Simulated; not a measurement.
# GeS: valence photoemission at four photon energies

GeS in the orthorhombic space group Pnma; a = 10.481 Å, b = 3.646 Å and c = 4.299 Å. Calculated with the LDA functional (a plane-wave cutoff of 420 eV and 4 × 8 × 6 k-points); the density of states was taken on 4 × 12 × 10 k-points. Each shell's density of states is weighted with its atomic cross section and its angular factor (unpolarised light, analyser at 60°) and broadened (Gaussian of 0.45 eV, Lorentzian of 0.05 eV).

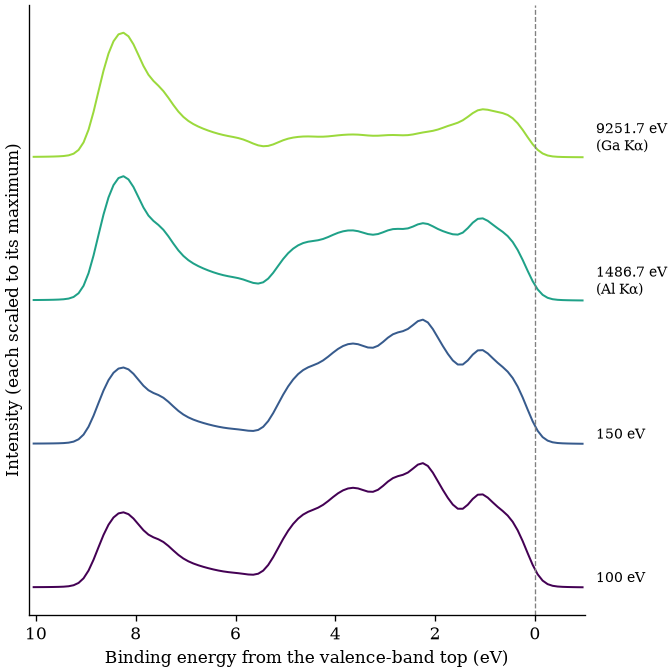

Shares of the plotted intensity:

| photon energy | S 3p (%) | Ge 4s (%) | Ge 4p (%) | S 3s (%) |
| --- | --- | --- | --- | --- |
| 100 eV | 80 | 11 | 4 | 5 |
| 150 eV | 77 | 11 | 5 | 5 |
| 1486.7 eV (Al Kα) | 34 | 38 | 19 | 10 |
| 9251.7 eV (Ga Kα) | 6 | 74 | 11 | 9 |

The strongest peak in the plot lies at 2.2 eV for 100 eV photons and at 8.2 eV for 1486.7 eV photons. Ge 4s gives 11 % of the plotted intensity at 100 eV and 74 % at 9251.7 eV. Other strong lines lie outside the plot: S 3s at 12.5 eV and Ge 3d at 24.4 eV. Measured levels of such inner shells lie deeper.

The levels are Kohn–Sham ones, so measured peaks can lie elsewhere, and satellites and background are missing.

The run (SCF and DOS, LDA, GeS, 8 atoms, k-mesh 4×8×6, cutoff 420 eV, dense mesh 4×12×10) took 25 s on 4 threads of Arm Neoverse V1, shared host.
